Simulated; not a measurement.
# CH₄S₃: one molecule under many settings, part 2 of 2

Gaussian basis; the settings change from run to run. The steps go on from the part before.

### 7 RPA/x2c-TZVPPall

This run has charge -1, multiplicity 2, restricted open-shell orbitals, coordinates scaled by 1.25.

Input file in.yaml:

```yaml
crystal:
  periodic: [false, false, false]
  atoms:
    - {symbol: C, position_ang: [-0.457874, 1.667514, -0.544310]}
    - {symbol: S, position_ang: [1.067200, 0.793871, 0.863314]}
    - {symbol: S, position_ang: [1.634753, -1.425437, -0.227433]}
    - {symbol: S, position_ang: [-0.221309, -3.095119, 0.382743]}
    - {symbol: H, position_ang: [0.056529, 1.789533, -1.798878]}
    - {symbol: H, position_ang: [-0.769582, 2.903412, -0.055055]}
    - {symbol: H, position_ang: [-1.581071, 0.896336, -0.558875]}
    - {symbol: H, position_ang: [0.386354, -3.601358, 1.868618]}
basis:
  gaussian: {orbitals: x2c-TZVPPall}
total_charge: -1
magnetization: {spin_polarized: false, initial_magnetization: 1}
hamiltonian: {xc: {name: HF}}
correlation: {method: rpa}
```

The run is started by

```console
dft run in.yaml --threads 2 --pin off --events-out ev --progress --plain --max-ram 4352MiB
```

The program printed:

```text
Functional definition: HF
  name "HF"
  cite "Fock, Z. Phys. 61, 126 (1930) doi:10.1007/BF01340294"
  parent pbe
  exchange = exact_x
  correlation = 0
1255 factors; integrals over basis functions are off by at most 1.1e-3 eV
mean field evaluation 1: about -33627.9917 eV, gradient 1.9e1 eV
mean field evaluation 2: about -33628.0068 eV, gradient 1.9e1 eV
mean field evaluation 4: about -33629.7518 eV, gradient 3.4e0 eV
mean field evaluation 8: about -33629.8347 eV, gradient 1.8e-1 eV
mean field evaluation 16: about -33629.8377 eV, gradient 1.1e-5 eV
mean field evaluation 32: about -33629.8361 eV, gradient 2.2e-1 eV
mean field evaluation 64: about -33629.7533 eV, gradient 4.9e-1 eV
mean field evaluation 96: about -33629.8377 eV, gradient 2.1e-3 eV
mean field -33629.83769635 eV, -1235.8737402183 hartree, gradient 1.5e-6 eV, S^2 0.750000; 7 other end points of the search recorded, 0 dependent functions left out
mean field evaluation 128: about -33630.0144 eV, gradient 2.7e0 eV
mean field evaluation 160: about -33628.3091 eV, gradient 1.1e1 eV
mean field evaluation 192: about -33628.5337 eV, gradient 2.4e0 eV
16 core orbitals not correlated: weight in the atoms' cores, before any rotation towards them, 1.000 or more for the frozen orbitals, at most 0.000 for the correlated occupied ones
reference -33629.83769635 eV, -1235.8737402183 hartree; 14, 13 occupied and 183, 184 virtual orbitals, 1255 factors
Total energy: -33653.69705179 eV, -1236.7505553582 hartree
Relativity: scalar
```

It took 59 s on 2 threads of Arm Neoverse V1, shared host; peak memory 0.56 GiB.

### 8 SPW92/aug-pcseg-2

This run has finite nuclei.

Input file in.yaml:

```yaml
crystal:
  periodic: [false, false, false]
  atoms:
    - {symbol: C, position_ang: [-0.366299, 1.334011, -0.435448]}
    - {symbol: S, position_ang: [0.853760, 0.635097, 0.690652]}
    - {symbol: S, position_ang: [1.307802, -1.140350, -0.181946]}
    - {symbol: S, position_ang: [-0.177047, -2.476095, 0.306194]}
    - {symbol: H, position_ang: [0.045223, 1.431627, -1.439102]}
    - {symbol: H, position_ang: [-0.615665, 2.322730, -0.044044]}
    - {symbol: H, position_ang: [-1.264857, 0.717069, -0.447100]}
    - {symbol: H, position_ang: [0.309083, -2.881087, 1.494895]}
basis:
  gaussian: {orbitals: aug-pcseg-2, nuclear_model: gaussian}
hamiltonian: {xc: {name: SPW92}}
output: {forces: true}
```

The command is unchanged.

The program printed:

```text
Functional definition: SPW92
  name "SPW92"
  cite "Dirac, Proc. Camb. Phil. Soc. 26, 376 (1930) doi:10.1017/S0305004100016108"
  cite "Slater, Phys. Rev. 81, 385 (1951) doi:10.1103/PhysRev.81.385"
  cite "Perdew & Wang, Phys. Rev. B 45, 13244 (1992) doi:10.1103/PhysRevB.45.13244"
  exchange = slater_x
  correlation = pw_c
1430 factors; their error is unknown
mean field evaluation 1: about -33479.6026 eV, gradient 6.4e1 eV
mean field evaluation 2: about -33460.6505 eV, gradient 9.6e1 eV
mean field evaluation 4: about -33488.6411 eV, gradient 1.4e1 eV
mean field evaluation 8: about -33489.1491 eV, gradient 1.8e-1 eV
mean field evaluation 16: about -33489.1042 eV, gradient 4.5e-3 eV
mean field -33489.10419479 eV, -1230.7018794285 hartree, gradient 3.3e-5 eV, S^2 0.000000; 0 other end points of the search recorded, 0 dependent functions left out
the calculation of the forces begins
reference -33489.10426982 eV, -1230.7018821859 hartree; 29, 29 occupied and 259, 259 virtual orbitals, 1430 factors
Total energy: -33489.10426982 eV, -1230.7018821859 hartree
Atom 0 at    -0.366299     1.334011    -0.435448 Å, force     0.300176    -0.160472     0.251324 eV/Å
Atom 1 at     0.853760     0.635097     0.690652 Å, force    -0.061445     0.037800    -0.116775 eV/Å
Atom 2 at     1.307802    -1.140350    -0.181946 Å, force     0.021283     0.091908     0.032632 eV/Å
Atom 3 at    -0.177047    -2.476095     0.306194 Å, force    -0.208968     0.038896    -0.330202 eV/Å
Atom 4 at     0.045223     1.431627    -1.439102 Å, force     0.135724     0.024619    -0.286356 eV/Å
Atom 5 at    -0.615665     2.322730    -0.044044 Å, force    -0.075817     0.279686     0.109747 eV/Å
Atom 6 at    -1.264857     0.717069    -0.447100 Å, force    -0.261141    -0.200832     0.016235 eV/Å
Atom 7 at     0.309083    -2.881087     1.494895 Å, force     0.150188    -0.111606     0.323395 eV/Å
Dipole moment:    -0.200120     0.175682     0.003190 e Å
```

Wall time 4.5 s (2 threads of Arm Neoverse V1, shared host); peak memory 0.42 GiB.

Largest force 0.423 eV/Å, dipole 1.28 D.

### 9 r2SCAN50/def2-TZVP

Options: charge +1, multiplicity 2, atoms shaken by 0.08 Å, D3(BJ) with three-body dispersion.

Input file in.yaml:

```yaml
crystal:
  periodic: [false, false, false]
  atoms:
    - {symbol: C, position_ang: [-0.228294, 1.455870, -0.493846]}
    - {symbol: S, position_ang: [0.836750, 0.537725, 0.746210]}
    - {symbol: S, position_ang: [1.180913, -1.096949, -0.149383]}
    - {symbol: S, position_ang: [-0.338971, -2.582042, 0.191459]}
    - {symbol: H, position_ang: [0.024560, 1.654125, -1.513409]}
    - {symbol: H, position_ang: [-0.555777, 2.254836, -0.070597]}
    - {symbol: H, position_ang: [-1.270307, 0.534733, -0.398949]}
    - {symbol: H, position_ang: [0.406402, -2.890514, 1.378689]}
basis:
  gaussian: {orbitals: def2-TZVP}
total_charge: 1
magnetization: {spin_polarized: true, initial_magnetization: 1}
hamiltonian: {xc: {name: r2SCAN50}, dispersion: d3bjatm}
output: {forces: true}
```

The command is unchanged.

The program printed:

```text
Functional definition: r2SCAN50
  name "r2SCAN50"
  cite "Bursch, Neugebauer, Ehlert & Grimme, J. Chem. Phys. 156, 134105 (2022) doi:10.1063/5.0086040"
  cite "Furness, Kaplan, Ning, Perdew & Sun, J. Phys. Chem. Lett. 11, 8208 (2020) doi:10.1021/acs.jpclett.0c02405"
  cite "Furness, Kaplan, Ning, Perdew & Sun, J. Phys. Chem. Lett. 11, 9248 (2020) doi:10.1021/acs.jpclett.0c03077"
  parent r2scan
  parameter a = 0.5
  parameter k0 = 0.174
  parameter k1 = 0.065
  parameter a1 = 4.9479
  exchange = (1 - a)*r2scan_x(k0 = k0, k1 = k1, a1 = a1) + a*exact_x
  correlation = r2scan_c
1279 factors; their error is unknown
mean field evaluation 1: about -33588.6072 eV, gradient 3.3e1 eV
mean field evaluation 2: about -33581.2096 eV, gradient 4.4e1 eV
mean field evaluation 4: about -33594.5087 eV, gradient 3.9e0 eV
mean field evaluation 8: about -33594.6465 eV, gradient 2.4e-1 eV
mean field evaluation 16: about -33594.2809 eV, gradient 8.3e0 eV
mean field evaluation 32: about -33595.1109 eV, gradient 2.0e0 eV
mean field -33595.15648718 eV, -1234.5992292887 hartree, gradient 3.1e-6 eV, S^2 0.776295; 4 other end points of the search recorded, 0 dependent functions left out
the calculation of the forces begins
reference -33595.15649443 eV, -1234.5992295554 hartree; 29, 28 occupied and 137, 138 virtual orbitals, 1279 factors
Total energy: -33595.24327165 eV, -1234.6024185595 hartree
Atom 0 at    -0.228294     1.455870    -0.493846 Å, force    -1.409572    -8.155769     0.082013 eV/Å
Atom 1 at     0.836750     0.537725     0.746210 Å, force    -1.818383     2.806079    -1.019867 eV/Å
Atom 2 at     1.180913    -1.096949    -0.149383 Å, force     0.350598    -2.898157    -1.422962 eV/Å
Atom 3 at    -0.338971    -2.582042     0.191459 Å, force     2.363485     0.916012     2.120723 eV/Å
Atom 4 at     0.024560     1.654125    -1.513409 Å, force     0.799519    -0.775272    -0.363076 eV/Å
Atom 5 at    -0.555777     2.254836    -0.070597 Å, force    -1.939943     5.066619     2.942103 eV/Å
Atom 6 at    -1.270307     0.534733    -0.398949 Å, force     3.228734     3.082880    -0.640255 eV/Å
Atom 7 at     0.406402    -2.890514     1.378689 Å, force    -1.574437    -0.042392    -1.698680 eV/Å
Dipole moment:    -0.171407     0.543550     0.109453 e Å
```

Wall time 38 s (2 threads of Arm Neoverse V1, shared host); peak memory 0.83 GiB.

Largest force 8.277 eV/Å, ⟨S²⟩ 0.776.

### 10 B2GP-PLYP/cc-pVDZ

Input file in.yaml:

```yaml
crystal:
  periodic: [false, false, false]
  atoms:
    - {symbol: C, position_ang: [-0.366299, 1.334011, -0.435448]}
    - {symbol: S, position_ang: [0.853760, 0.635097, 0.690652]}
    - {symbol: S, position_ang: [1.307802, -1.140350, -0.181946]}
    - {symbol: S, position_ang: [-0.177047, -2.476095, 0.306194]}
    - {symbol: H, position_ang: [0.045223, 1.431627, -1.439102]}
    - {symbol: H, position_ang: [-0.615665, 2.322730, -0.044044]}
    - {symbol: H, position_ang: [-1.264857, 0.717069, -0.447100]}
    - {symbol: H, position_ang: [0.309083, -2.881087, 1.494895]}
basis:
  gaussian: {orbitals: cc-pVDZ}
hamiltonian: {xc: {name: B2GP-PLYP}}
```

Launched as before.

The program printed:

```text
Functional definition: B2GP-PLYP
  name "B2GP-PLYP"
  cite "Karton, Tarnopolsky, Lamère, Schatz & Martin, J. Phys. Chem. A 112, 12868 (2008) doi:10.1021/jp801805p"
  cite "Becke, Phys. Rev. A 38, 3098 (1988) doi:10.1103/PhysRevA.38.3098"
  cite "Lee, Yang & Parr, Phys. Rev. B 37, 785 (1988) doi:10.1103/PhysRevB.37.785"
  parameter a = 0.65
  parameter c = 0.36
  exchange = (1 - a)*b88_x + a*exact_x
  correlation = (1 - c)*lyp_c + c*(mp2_os + mp2_ss)
886 factors; integrals over basis functions are off by at most 9.2e-4 eV
mean field evaluation 1: about -33583.8989 eV, gradient 2.3e1 eV
mean field evaluation 2: about -33583.9035 eV, gradient 2.3e1 eV
mean field evaluation 4: about -33585.3661 eV, gradient 2.2e0 eV
mean field evaluation 8: about -33585.3847 eV, gradient 4.6e-2 eV
mean field evaluation 16: about -33585.3847 eV, gradient 3.3e-5 eV
mean field -33585.38473849 eV, -1234.2401241481 hartree, gradient 2.7e-6 eV, S^2 0.000000; 0 other end points of the search recorded, 0 dependent functions left out
16 core orbitals not correlated: weight in the atoms' cores, before any rotation towards them, 1.000 or more for the frozen orbitals, at most 0.000 for the correlated occupied ones
reference -33585.38485453 eV, -1234.2401284125 hartree; 13, 13 occupied and 59, 59 virtual orbitals, 886 factors
second order -17.23359994 eV of doubles, -0.00000000 eV of singles
Total energy: -33591.58895051 eV, -1234.4681247344 hartree
```

Run time: 2.3 s. Hardware: 2 threads of Arm Neoverse V1, shared host.

### 11 All runs side by side

```csv
level,charge,multiplicity,geometry,functions,energy (eV),time
LC-wPBE/aug-cc-pVTZ,0,1,shaken,288,-33598.379,9.5 s
LC-wPBE/aug-pcseg-2,0,1,relaxed,288,-33600.938,10 s
SPW92/STO-3G,1,2,relaxed,36,-33104.000,1.4 s
wB97/def2-mTZVPP,0,1,shaken,120,-33605.306,24 s
r2SCAN0/aug-pcseg-2,0,1,shaken,288,-33607.125,14 s
RPA/x2c-TZVPPall,-1,2,scaled,213,-33653.697,59 s
SPW92/aug-pcseg-2,0,1,relaxed,288,-33489.104,4.5 s
r2SCAN50/def2-TZVP,1,2,shaken,166,-33595.243,38 s
B2GP-PLYP/cc-pVDZ,0,1,relaxed,88,-33591.589,2.3 s
```

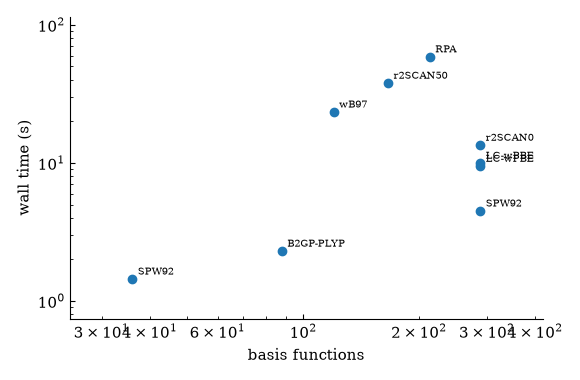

Wall time against the number of basis functions (shared host).

### 12 Results

What follows sums up all 2 parts.

| quantity | value |
| --- | --- |
| runs | 9 |
| quickest | SPW92/STO-3G, 1.4 s |
| slowest | RPA/x2c-TZVPPall, 59 s |
| spread of total energies, same state and geometry | 111.8 eV |
| dipole, same state and geometry | 1.24 to 1.28 D |

In words: RPA/x2c-TZVPPall took 41 times as long as SPW92/STO-3G. The jobs differ in tasks and options as well as level. Total energies at one charge and spin differ by 112 eV between levels, so only differences within one level mean anything. At the PBE0-D4/def2-TZVP geometry and in the same state, runs without warnings or point charges leave forces up to 0.42 eV/Å (SPW92/aug-pcseg-2), against 18.6 eV/Å where the atoms were moved.
